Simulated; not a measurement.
## The substitutional impurity Sc_Ca in CaO (Fm-3m) at charge −1

Wanted: the geometry of Sc_Ca at charge −1 in CaO (Fm-3m), and the states that it brings. We take a cell of 54 host atoms with 1 Ca taken out and 1 Sc put in.

Program: an electronic-structure code. Level of theory: plane-wave PAW DFT, r2SCAN; relaxation and single points of a defect supercell at fixed charge in a uniform background. Results are calculated unless marked as measured.

## 1. Set-up

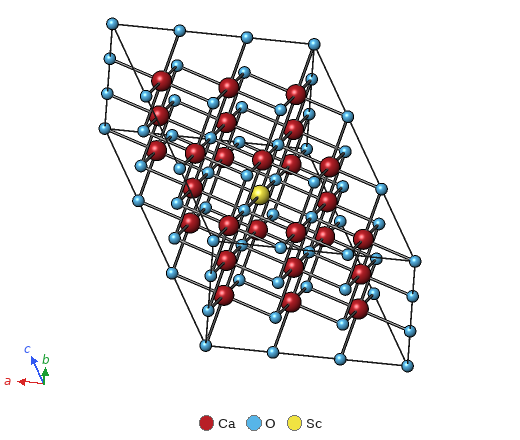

Start, viewed from a free direction; calcium red, oxygen blue, scandium yellow. Bonds to atoms that aren't drawn are left out. Some periodic images of atoms are drawn too.

The cell holds 54 atoms: 26 Ca, 27 O and 1 Sc. Its edges and angles: a = 10.173 Å, b = 10.173 Å, c = 10.173 Å, α = 60.0°, β = 60.0°, γ = 60.0°. It derives from CaO (space group Fm-3m). Nearest the centre at fractional (0.667, 0.667, 0.333): Sc51 at 0.00 Å, O28 at 2.40 Å, O44 at 2.40 Å, O32 at 2.40 Å, O34 at 2.40 Å, O46 at 2.40 Å, O50 at 2.40 Å, Ca21 at 3.39 Å. The cell carries charge −1.

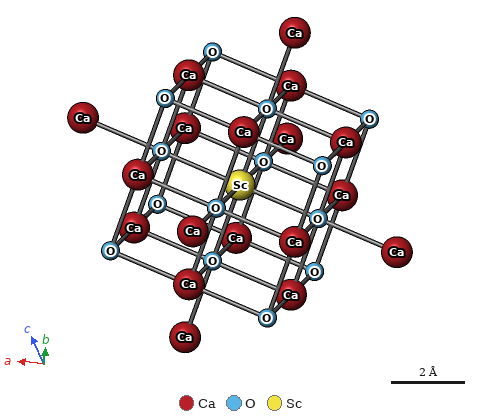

The atoms within 5 Å of the centre.

Screening for the image-charge correction: ε∞ = 3.85, ε0 = 16.67, computed on the host (DFPT, PBEsol, on the r2SCAN cell), and a cell off the functional's own equilibrium shifts the ionic part.

The cell's shortest repeat is 10.2 Å.

The total moment is held at 2 μB.

## 2. Geometry, r2SCAN

Random displacements of about 0.05 Å break the site symmetry at the start, so that the relaxation can reach a distorted minimum if there is one. Forces are taken at one point at (¼, ¼, ¼). The cell holds 1 electron more than the neutral one, with a uniform background that keeps it neutral on the whole. The moment is locked at 2 μB to get this spin state; other moments, where tried, are runs of their own.

Contents of qm1_M2.relax/input.yaml:

```yaml
crystal:
  lattice:
    - [0.0, 7.19307716, 7.19307716]
    - [7.19307716, 0.0, 7.19307716]
    - [7.19307716, 7.19307716, 0.0]
  atoms:
    - { symbol: Ca, position: [0.0, 0.0, 0.0] }
    - { symbol: O, position: [0.16666667, 0.16666667, 0.16666667] }
    - { symbol: Ca, position: [0.0, 0.0, 0.33333333] }
    - { symbol: O, position: [0.16666667, 0.16666667, 0.5] }
    - { symbol: Ca, position: [0.0, 0.0, 0.66666667] }
    - { symbol: O, position: [0.16666667, 0.16666667, 0.83333333] }
    - { symbol: Ca, position: [0.0, 0.33333333, 0.0] }
    - { symbol: O, position: [0.16666667, 0.5, 0.16666667] }
    - { symbol: Ca, position: [0.0, 0.33333333, 0.33333333] }
    - { symbol: O, position: [0.16666667, 0.5, 0.5] }
    - { symbol: Ca, position: [0.0, 0.33333333, 0.66666667] }
    - { symbol: O, position: [0.16666667, 0.5, 0.83333333] }
    - { symbol: Ca, position: [0.0, 0.66666667, 0.0] }
    - { symbol: O, position: [0.16666667, 0.83333333, 0.16666667] }
    - { symbol: Ca, position: [0.0, 0.66666667, 0.33333333] }
    - { symbol: O, position: [0.16666667, 0.83333333, 0.5] }
    - { symbol: Ca, position: [0.0, 0.66666667, 0.66666667] }
    - { symbol: O, position: [0.16666667, 0.83333333, 0.83333333] }
    - { symbol: Ca, position: [0.33333333, 0.0, 0.0] }
    - { symbol: O, position: [0.5, 0.16666667, 0.16666667] }
    - { symbol: Ca, position: [0.33333333, 0.0, 0.33333333] }
    - { symbol: O, position: [0.5, 0.16666667, 0.5] }
    - { symbol: Ca, position: [0.33333333, 0.0, 0.66666667] }
    - { symbol: O, position: [0.5, 0.16666667, 0.83333333] }
    - { symbol: Ca, position: [0.33333333, 0.33333333, 0.0] }
    - { symbol: O, position: [0.5, 0.5, 0.16666667] }
    - { symbol: Ca, position: [0.33333333, 0.33333333, 0.33333333] }
    - { symbol: O, position: [0.5, 0.5, 0.5] }
    - { symbol: Ca, position: [0.33333333, 0.33333333, 0.66666667] }
    - { symbol: O, position: [0.5, 0.5, 0.83333333] }
    - { symbol: Ca, position: [0.33333333, 0.66666667, 0.0] }
    - { symbol: O, position: [0.5, 0.83333333, 0.16666667] }
    - { symbol: Ca, position: [0.33333333, 0.66666667, 0.33333333] }
    - { symbol: O, position: [0.5, 0.83333333, 0.5] }
    - { symbol: Ca, position: [0.33333333, 0.66666667, 0.66666667] }
    - { symbol: O, position: [0.5, 0.83333333, 0.83333333] }
    - { symbol: Ca, position: [0.66666667, 0.0, 0.0] }
    - { symbol: O, position: [0.83333333, 0.16666667, 0.16666667] }
    - { symbol: Ca, position: [0.66666667, 0.0, 0.33333333] }
    - { symbol: O, position: [0.83333333, 0.16666667, 0.5] }
    - { symbol: Ca, position: [0.66666667, 0.0, 0.66666667] }
    - { symbol: O, position: [0.83333333, 0.16666667, 0.83333333] }
    - { symbol: Ca, position: [0.66666667, 0.33333333, 0.0] }
    - { symbol: O, position: [0.83333333, 0.5, 0.16666667] }
    - { symbol: Ca, position: [0.66666667, 0.33333333, 0.33333333] }
    - { symbol: O, position: [0.83333333, 0.5, 0.5] }
    - { symbol: Ca, position: [0.66666667, 0.33333333, 0.66666667] }
    - { symbol: O, position: [0.83333333, 0.5, 0.83333333] }
    - { symbol: Ca, position: [0.66666667, 0.66666667, 0.0] }
    - { symbol: O, position: [0.83333333, 0.83333333, 0.16666667] }
    - { symbol: Sc, position: [0.66666667, 0.66666667, 0.33333333], spin: 2.0 }
    - { symbol: O, position: [0.83333333, 0.83333333, 0.5] }
    - { symbol: Ca, position: [0.66666667, 0.66666667, 0.66666667] }
    - { symbol: O, position: [0.83333333, 0.83333333, 0.83333333] }
  host:
    repeats: [3, 3, 3]
    atoms:
      - { symbol: Ca, position: [0.0, 0.0, 0.0] }
      - { symbol: O, position: [0.5, 0.5, 0.5] }
total_charge: -1
basis:
  ecutwfc: 500
  xc_grid: 2
hamiltonian:
  xc: r2scan
  pseudopotentials: { kind: paw, paw: { folder: soft_1 } }
kpoints:
  mp_grid: { grid: [1, 1, 1], shift: [0.25, 0.25, 0.25] }
magnetization:
  spin_polarized: true
  initial_magnetization: 2
  spin_locking: { lock_magnetization: hard }
scf:
  occupations: { method: fixed }
  max_iter: 80
output:
  forces: true
  charged_corrections:
    epsilon: 3.85
    static_epsilon: 16.67
    defect_position: [0.666667, 0.666667, 0.333333]
relax:
  f_tol: 0.02
  max_steps: 80
  random_displacement: { amplitude: 0.05, seed: 5618 }
checkpoint:
  write: "../qm1_M2.relax.run"
  compress: false
  write_wavefunctions: true
  write_every: 100000
```

Command:

```sh
$ dft run input.yaml --threads 4 --pin off --max-ram 15073MiB --backend cpu --events-out ev --progress --plain --runs-dir out
```

Numbers of over 12 decimals in the logs are rounded to 6 here.

What it wrote:

```text
[... repeated set-up lines and file paths are left out, and long positions are rounded to six places ...]
Warning: This run holds its total moment fixed (magnetization.spin_locking.lock_magnetization: hard) and mixes its density by anderson or broyden (scf.mixing.algorithm, typed or taken by auto). [...]
Engine: dft, x86_64-unknown-linux-gnu
Pseudopotentials: kind: paw
Pseudopotential: Ca, paw, valence charge 10, recommended cutoff 500 eV (meta_gga), soft_1/Ca.paw
Pseudopotential: O, paw, valence charge 6, recommended cutoff 500 eV (meta_gga), soft_1/O.paw
Pseudopotential: Sc, paw, valence charge 11, recommended cutoff 500 eV (meta_gga), soft_1/Sc.paw
Functional definition: r2SCAN
  parameter k0 = 0.174
  parameter k1 = 0.065
  parameter a1 = 4.9479
  exchange = r2scan_x(k0 = k0, k1 = k1, a1 = a1)
  correlation = r2scan_c
Crystal: 54 atoms, lattice volume = 744.345 Å³
Basis set: ecut = 500 eV, 18883 PW (Γ), exchange–correlation on 150×150×150 points (8 copies of the dense FFT grid, shifted against one another)
Bands: 272, of which v1, the nominal top of the filled ones, is band 217 counted from 1 (216 counted from 0)
Symmetry: 1 space group operations
k-points: 1
Non-local potential: Ca, projectors of the file, l = 0: 3, l = 1: 2, l = 2: 2
Non-local potential: O, projectors of the file, l = 0: 2, l = 1: 2, l = 2: 1
Non-local potential: Sc, projectors of the file, l = 0: 3, l = 1: 2, l = 2: 3, l = 3: 1
PAW form: soft (Blöchl's): semilocal exchange-correlation on the pseudo side does not see the compensation charge
PAW frozen core: Ca, regenerated for the run's functional (the file was generated under x = pbe(κ = 0.804, μ = 0.219515), c = pbe(β = 0.066725))
PAW frozen core: O, regenerated for the run's functional (the file was generated under x = pbe(κ = 0.804, μ = 0.219515), c = pbe(β = 0.066725))
PAW frozen core: Sc, regenerated for the run's functional (the file was generated under x = pbe(κ = 0.804, μ = 0.219515), c = pbe(β = 0.066725))
PAW one-centre angular grid: Ca, 302 points (default); XC on 160 Gauss nodes
PAW one-centre angular grid: O, 302 points (default); XC on 160 Gauss nodes
PAW one-centre angular grid: Sc, 590 points (default); XC on 224 Gauss nodes
Initial density: superposition of atomic densities (chi_scale 0.1, normalization cell, long waves kept (reshape's long-wave potential 0.07 eV rms))
Starting moments: Σ|m| = 2 μB on 1 of 54 sites
Initial wavefunctions: pseudopotential atomic-orbital guess
Functional: x = r2scan, c = r2scan; τ floored in thin density (d = 2e-4 eV/Å³)
SCF iter   1: F=—  HF=-64949.638836 eV  |F-HF|=—  |Δ(HF+E_count)|=         —  Δρ=4.94e-2 (↑4.94e-2 ↓4.70e-2)  dr2=5.53e1  dr2_τ=3.58e-1  dr2_m=1.97e0  M=2.000 μB ∫|m|=2.215 μB  β_m=1.20  ethr=3.10e-3  ⟨swp⟩=9.0  Hψ=3463  notcnv=0  defer=101
preconditioner: auto → Resta (q_TF=auto, 2.494 Å⁻¹)  ε∞=3.2  [insulator: Δε(μ)=0.033 eV  Ē_g=17.818 eV  n_scr=180 (ndim 8)  ℏωp=26.3 eV  f_vac=0.000  ε∞_Penn≈3.2]
spin=Collinear: Resta preconditioning applied to the charge; magnetization (m = ρ↑ − ρ↓) channel mixes plain (no charge-response kernel on spin).
SCF iter   2: F=—  HF=-64943.448186 eV  |F-HF|=—  |Δ(HF+E_count)|=    6.19e0  Δρ=1.92e-2 (↑1.91e-2 ↓1.92e-2)  dr2=1.04e1  dr2_τ=2.26e-1  dr2_m=1.71e-1  M=2.000 μB ∫|m|=2.288 μB  β_m=1.20  ethr=3.10e-3  ⟨swp⟩=4.5  Hψ=1058  notcnv=0  defer=99  κ⁻¹=1.0e0(r=1)
SCF iter   3: F=—  HF=-64944.266500 eV  |F-HF|=—  |Δ(HF+E_count)|=   8.18e-1  Δρ=1.35e-2 (↑1.35e-2 ↓1.19e-2)  dr2=5.29e0  dr2_τ=5.82e-2  dr2_m=3.66e-2  M=2.000 μB ∫|m|=2.252 μB  β_m=1.20  ethr=2.39e-3  ⟨swp⟩=4.5  Hψ=977  notcnv=0  defer=98  κ⁻¹=6.8e-2(r=2)
SCF iter   4: F=—  HF=-64944.914581 eV  |F-HF|=—  |Δ(HF+E_count)|=   6.48e-1  Δρ=9.00e-3 (↑8.74e-3 ↓9.00e-3)  dr2=2.18e0  dr2_τ=2.93e-2  dr2_m=6.36e-2  M=2.000 μB ∫|m|=2.188 μB  β_m=1.20  ethr=1.22e-3  ⟨swp⟩=3.5  Hψ=1041  notcnv=0  defer=104  κ⁻¹=4.5e-2(r=3)
SCF iter   5: F=—  HF=-64945.650658 eV  |F-HF|=—  |Δ(HF+E_count)|=   7.36e-1  Δρ=6.16e-3 (↑6.16e-3 ↓4.51e-3)  dr2=1.25e0  dr2_τ=1.24e-2  dr2_m=2.33e-2  M=2.000 μB ∫|m|=2.199 μB  β_m=1.20  ethr=5.02e-4  ⟨swp⟩=3.0  Hψ=898  notcnv=0  defer=102  κ⁻¹=6.1e-3(r=4)
SCF iter   6: F=—  HF=-64945.748891 eV  |F-HF|=—  |Δ(HF+E_count)|=   9.82e-2  Δρ=2.36e-3 (↑2.36e-3 ↓2.27e-3)  dr2=1.06e-1  dr2_τ=2.48e-3  dr2_m=1.18e-3  M=2.000 μB ∫|m|=2.204 μB  β_m=1.20  ethr=2.88e-4  ⟨swp⟩=4.0  Hψ=939  notcnv=0  defer=106  κ⁻¹=1.5e-3(r=5)
SCF iter   7: F=—  HF=-64945.774352 eV  |F-HF|=—  |Δ(HF+E_count)|=   2.55e-2  Δρ=1.63e-3 (↑1.63e-3 ↓1.45e-3)  dr2=5.57e-2  dr2_τ=1.05e-3  dr2_m=1.30e-3  M=2.000 μB ∫|m|=2.196 μB  β_m=1.20  ethr=2.44e-5  ⟨swp⟩=2.5  Hψ=902  notcnv=0  defer=106  κ⁻¹=2.7e-4(r=6)
SCF iter   8: F=—  HF=-64945.786426 eV  |F-HF|=—  |Δ(HF+E_count)|=   1.21e-2  Δρ=1.18e-3 (↑1.18e-3 ↓3.95e-4)  dr2=2.94e-2  dr2_τ=3.14e-4  dr2_m=2.04e-3  M=2.000 μB ∫|m|=2.190 μB  β_m=1.20  ethr=1.28e-5  ⟨swp⟩=4.5  Hψ=899  notcnv=0  defer=106  κ⁻¹=8.0e-5(r=7)
SCF iter   9: F=—  HF=-64945.785814 eV  |F-HF|=—  |Δ(HF+E_count)|=   6.12e-4  Δρ=2.13e-4 (↑2.13e-4 ↓1.94e-4)  dr2=5.82e-4  dr2_τ=2.46e-5  dr2_m=1.47e-5  M=2.000 μB ∫|m|=2.190 μB  β_m=1.20  ethr=6.77e-6  ⟨swp⟩=4.0  Hψ=895  notcnv=0  defer=106  κ⁻¹=6.8e-6(r=8)
SCF iter  10: F=—  HF=-64945.787750 eV  |F-HF|=—  |Δ(HF+E_count)|=   1.94e-3  Δρ=1.29e-4 (↑1.29e-4 ↓1.22e-4)  dr2=2.26e-4  dr2_τ=8.82e-6  dr2_m=1.62e-6  M=2.000 μB ∫|m|=2.189 μB  β_m=1.20  ethr=1.34e-7  ⟨swp⟩=2.0  Hψ=792  notcnv=0  defer=106  κ⁻¹=1.2e-5(r=8)
SCF iter  11: F=—  HF=-64945.788006 eV  |F-HF|=—  |Δ(HF+E_count)|=   2.56e-4  Δρ=3.22e-5 (↑3.22e-5 ↓2.58e-5)  dr2=1.93e-5  dr2_τ=2.36e-7  dr2_m=9.17e-7  M=2.000 μB ∫|m|=2.188 μB  β_m=1.20  ethr=5.20e-8  ⟨swp⟩=2.5  Hψ=886  notcnv=0  defer=106  κ⁻¹=2.6e-6(r=8)
SCF iter  12: F=—  HF=-64945.788010 eV  |F-HF|=—  |Δ(HF+E_count)|=   3.41e-6  Δρ=2.13e-5 (↑2.13e-5 ↓1.37e-5)  dr2=1.02e-5  dr2_τ=1.21e-7  dr2_m=4.17e-7  M=2.000 μB ∫|m|=2.188 μB  β_m=1.20  ethr=2.30e-9  ⟨swp⟩=4.0  Hψ=1424  notcnv=0  κ⁻¹=1.1e-6(r=8)
SCF iter  13: F=-64945.788014 eV  HF=-64945.788012 eV  |F-HF|=1.86e-6  |Δ(HF+E_count)|=   2.70e-6  Δρ=1.33e-5 (↑1.33e-5 ↓1.03e-5)  dr2=3.27e-6  dr2_τ=5.61e-8  dr2_m=4.69e-8  M=2.000 μB ∫|m|=2.188 μB  ethr=2.30e-9  ⟨swp⟩=4.0  Hψ=1238  notcnv=0
SCF 1 converged in 13 iterations: F = -64945.788014 eV  dr2 = 3.27e-6
  greatest PAW one-centre occupation: 0.998 electrons in one spin orbital (limit 2), on the Sc atom at site 50 (counted from 0), in its partial waves of l = 0
[...]
SCF iter   5: F=—  HF=-64946.457758 eV  |F-HF|=—  |Δ(HF+E_count)|=   1.44e-3  Δρ=1.71e-5 (↑1.71e-5 ↓1.71e-5)  dr2=9.52e-6  dr2_τ=1.06e-7  dr2_m=9.62e-8  M=2.000 μB ∫|m|=2.221 μB  β_m=1.20  ethr=7.19e-9  ⟨swp⟩=2.0  Hψ=825  notcnv=0  defer=100  κ⁻¹=3.0e-4(r=4)
SCF iter   6: F=—  HF=-64946.457758 eV  |F-HF|=—  |Δ(HF+E_count)|=   4.06e-7  Δρ=1.12e-5 (↑1.08e-5 ↓1.12e-5)  dr2=2.68e-6  dr2_τ=5.89e-8  dr2_m=1.69e-7  M=2.000 μB ∫|m|=2.221 μB  β_m=1.20  ethr=2.19e-9  ⟨swp⟩=2.0  Hψ=830  notcnv=0  defer=100  κ⁻¹=2.9e-4(r=5)
SCF iter   7: F=—  HF=-64946.457759 eV  |F-HF|=—  |Δ(HF+E_count)|=   1.13e-6  Δρ=7.20e-6 (↑7.20e-6 ↓4.82e-6)  dr2=1.33e-6  dr2_τ=1.69e-8  dr2_m=3.33e-8  M=2.000 μB ∫|m|=2.221 μB  β_m=1.20  ethr=6.18e-10  ⟨swp⟩=2.0  Hψ=876  notcnv=0  defer=100  κ⁻¹=4.5e-5(r=6)
SCF iter   8: F=—  HF=-64946.457759 eV  |F-HF|=—  |Δ(HF+E_count)|=   6.66e-9  Δρ=3.60e-6 (↑3.60e-6 ↓3.39e-6)  dr2=2.41e-7  dr2_τ=4.38e-9  dr2_m=2.33e-9  M=2.000 μB ∫|m|=2.221 μB  β_m=1.20  ethr=3.06e-10  ⟨swp⟩=2.0  Hψ=830  notcnv=0  defer=100  κ⁻¹=1.0e-5(r=7)
SCF iter   9: F=—  HF=-64946.457760 eV  |F-HF|=—  |Δ(HF+E_count)|=   8.08e-8  Δρ=1.76e-6 (↑1.45e-6 ↓1.76e-6)  dr2=4.69e-8  dr2_τ=9.34e-10  dr2_m=1.99e-9  M=2.000 μB ∫|m|=2.221 μB  β_m=1.20  ethr=2.30e-11  ⟨swp⟩=3.0  Hψ=1420  notcnv=0  κ⁻¹=4.3e-6(r=8)
SCF iter  10: F=—  HF=-64946.457760 eV  |F-HF|=—  |Δ(HF+E_count)|=   3.98e-8  Δρ=8.05e-7 (↑8.05e-7 ↓6.47e-7)  dr2=7.49e-9  dr2_τ=2.46e-10  dr2_m=1.08e-9  M=2.000 μB ∫|m|=2.221 μB  β_m=1.20  ethr=1.08e-11  ⟨swp⟩=3.0  Hψ=1367  notcnv=0  κ⁻¹=2.3e-5(r=8)
SCF iter  11: F=-64946.457760 eV  HF=-64946.457760 eV  |F-HF|=1.73e-9  |Δ(HF+E_count)|=   5.73e-9  Δρ=6.65e-7 (↑6.65e-7 ↓4.79e-7)  dr2=5.13e-9  dr2_τ=1.52e-10  dr2_m=3.78e-10  M=2.000 μB ∫|m|=2.221 μB  ethr=1.73e-12  ⟨swp⟩=3.0  Hψ=1206  notcnv=0
SCF 8 converged in 11 iterations: F = -64946.457760 eV  dr2 = 5.13e-9
relax step   8: F+E_penalty+E_count = -64946.45775956 eV  Δ(F+E_penalty+E_count) = -5.055e-4 eV  max|allowed force component| = 4.187e-3 eV/Å  Δτ_max = 0.0025 Å  (11 SCF iters, accepted)
NSCF: frozen V_eff on 1 k-points
the band table was solved once a step of the walk had ended and its energy, with any forces and stress, was formed, with the checks that follow a solve (2506 applications of the Hamiltonian). They found nothing against the state; [...]
iter 1 solved again at ethr=1.20e-12 eV; its pass at ethr=3.10e-3 eV (dr2=5.19e-9 eV) is discarded
SCF iter   1: F=—  HF=-64946.457760 eV  |F-HF|=—  |Δ(HF+E_count)|=         —  Δρ=6.66e-7 (↑6.66e-7 ↓4.79e-7)  dr2=5.13e-9  dr2_τ=1.52e-10  dr2_m=3.80e-10  M=2.000 μB ∫|m|=2.221 μB  β_m=1.20  ethr=1.20e-12  ⟨swp⟩=2.0  Hψ=1918  notcnv=0
SCF iter   2: F=-64946.457760 eV  HF=-64946.457760 eV  |F-HF|=3.71e-10  |Δ(HF+E_count)|=   2.38e-9  Δρ=5.89e-7 (↑5.89e-7 ↓3.92e-7)  dr2=5.08e-9  dr2_τ=8.06e-11  dr2_m=1.54e-10  M=2.000 μB ∫|m|=2.221 μB  ethr=1.18e-12  ⟨swp⟩=3.0  Hψ=966  notcnv=0
SCF 9 converged in 2 iterations: F = -64946.457760 eV  dr2 = 5.08e-9
NSCF: frozen V_eff on 1 k-points
the band table was solved once a step of the walk had ended and its energy, with any forces and stress, was formed, with the checks that follow a solve (1754 applications of the Hamiltonian). They found nothing against the state; [...]
SCF converged after 2 iterations
Stability not checked: this state was not tested for a lower state beside it, because the mixer in use, unlike msr1, does not test its closes by its own steps (another_mixer; see scf.mixing.algorithm and scf.lower_state_search)
Magnetization: 2.0000 μB (218.0000 up, 216.0000 down)
Absolute magnetization: 2.2226 μB (∫|ρ↑−ρ↓|, with the PAW one-centre terms)
Spin contamination: 0.0023 ħ² per cell (⟨S²⟩ above its minimum at these occupations)
Per-site moments (μB) at R_I (Å): [(0.025871, 0.986643), (-0.00115604, 0.987998), (0.013241, 0.987998), [... 51 left out ...]
Free energy (F): -64946.457760 eV
Harris-Foulkes:  -64946.457760 eV  (|F-HF|=3.71e-10)
Internal energy: -64946.457760 eV  (E = F + TS)
E sigma→0 (E₀):  -64946.457760 eV
Fermi energy:    11.836619 (↑ 11.836619, ↓ 7.316189) eV
--- Per-component energies (eV) ---
  E_band       = -3085.055664
  E_kinetic    = 11490.129241
  E_local      = -24177.892580  (includes V_loc(G=0)·N_el)
  E_nonlocal   = 3868.484002
  E_hartree    = 8054.315487
  E_xc         = -5366.658695
  E_vxc        = -7641.268658  (∫ρ·V_xc dr)
  E_paw        = -28095.523474  (= ΣΔE_a)
  E_vpaw       = -3203.079658  (= ΣTr[D̂ρ^β])
  E_aug_tail   = 0.007171  (compensation charges beyond the density's cutoff)
  E_vtau       = 469.933830  (kinetic-family band-sum trace: ∫τ·v_τ [+ j·A + Jᵃ·Aᵃ] dr)
  E_ewald      = -30712.480707
  E_core_change = -6.838206  (= ΣΔE_core)
  E_smearing   = -0.000000  (= −TS)
  E_closure    = -0.000000  (closes the sum)
  E_deformation_potential = -19.288891  (in the stress; not in F)
  Σ components = -64946.457760   (vs F -64946.457760, Δ=0.00e0)
--- Forces (eV/Å), atoms counted from 1 ---
  atom   1  Ca     0.00109917    -0.00118571    -0.00098567
  atom   2  O      0.00042091    -0.00098771    -0.00118793
  [... 25 atoms left out ...]
  atom  28  O     -0.00108171    -0.00147147     0.00113550
  [... 3 atoms left out ...]
  atom  32  O     -0.00102677    -0.00216367    -0.00002752
  atom  33  Ca     0.00029159    -0.00138214     0.00040562
  atom  34  O      0.00415869     0.00030488     0.00163871
  atom  35  Ca     0.00024296    -0.00107588     0.00215955
  [... 8 atoms left out ...]
  atom  44  O     -0.00008923    -0.00286328    -0.00154096
  atom  45  Ca    -0.00060906    -0.00264746    -0.00001416
  atom  46  O      0.00216784    -0.00173456     0.00075824
  [... 3 atoms left out ...]
  atom  50  O      0.00228908    -0.00078624    -0.00133582
  atom  51  Sc     0.00260256    -0.00350217     0.00133019
  [... 3 atoms left out ...]
  max |Σ_I F_I| component: 6.87e-2 eV/Å
--- Charged-cell corrections in eV (Makov–Payne, q = -1.000 e, ε = 16.670) ---
  F (periodic)     = -64946.457760  (uncorrected; the corrections below are reported, never added to it)
  E_corr1          = +0.137647  (monopole, q²α_M/2εL)
  F Makov-Payne    = -64946.320112  (F + E_corr1; no measured alignment; for a localised charge, not one spread in a band: unchecked)
  no potential alignment in this run, which stands beside a crystal: run the host's input off dft write-host-input, and read the two finished runs by dft place-levels (neither reads a slab, a wire or a sheet, whose cell leaves a vacuum)
--- Band table (eV) ---
  k-point 0 ↑: bands = ["-41.1766", "-31.6006", "-31.5606", "-31.5572", [... 264 left out ...] "15.7341", "15.7900", "15.7902", "15.8425"]
  k-point 0 ↓: bands = ["-40.6750", "-31.5656", "-31.5248", "-31.5211", [... 264 left out ...] "15.7988", "15.8600", "15.8601", "15.8999"]
--- Relaxed structure (8 steps of the walk, 7 accepted, 0 SCFs on fresh bases) ---
  F+E_penalty+E_count = -64946.45775956 eV   max|allowed force component| = 4.187e-3 eV/Å
  atoms:
    - { symbol: Ca, position: [-0.000796, 0.000501, 0.000468] }
    - { symbol: O, position: [0.166201, 0.167495, 0.165804] }
    [... 25 atoms left out ...]
    - { symbol: O, position: [0.506739, 0.507975, 0.491631] }
    [... 3 atoms left out ...]
    - { symbol: O, position: [0.506815, 0.825658, 0.173995] }
    - { symbol: Ca, position: [0.333418, 0.667857, 0.333716] }
    - { symbol: O, position: [0.507805, 0.826460, 0.492312] }
    - { symbol: Ca, position: [0.334657, 0.667275, 0.664618] }
    [... 8 atoms left out ...]
    - { symbol: O, position: [0.824451, 0.508076, 0.174017] }
    - { symbol: Ca, position: [0.666595, 0.334639, 0.333773] }
    - { symbol: O, position: [0.825415, 0.508883, 0.492435] }
    [... 3 atoms left out ...]
    - { symbol: O, position: [0.825462, 0.826617, 0.174744] }
    - { symbol: Sc, position: [0.666160, 0.667205, 0.333216] }
    [... 3 atoms left out ...]
```

Elapsed: 4.9 min, on 4 threads of Intel Xeon Platinum 8259CL at 2.50GHz (Skylake/Cascade Lake), shared host; peak memory 3.3 GiB.

(Part 1 of 2 ends here.)

[Logs are printed without paths, hosts, clocks, repeated set-up lines and the standing remarks that a program may print on its own settings, such as how far it seeks lower states.]

[Hosts, paths, dates, database ids (printed as entryN), source tags and the programs' standing remarks are cut or masked in the printed files.]

[A defect's name tells the site on which it was built; relaxed atoms can leave that site.]

[For some hosts the program warned that the k-mesh of the response run may be too coarse for force constants and the static dielectric constant; such warnings are not shown here.]
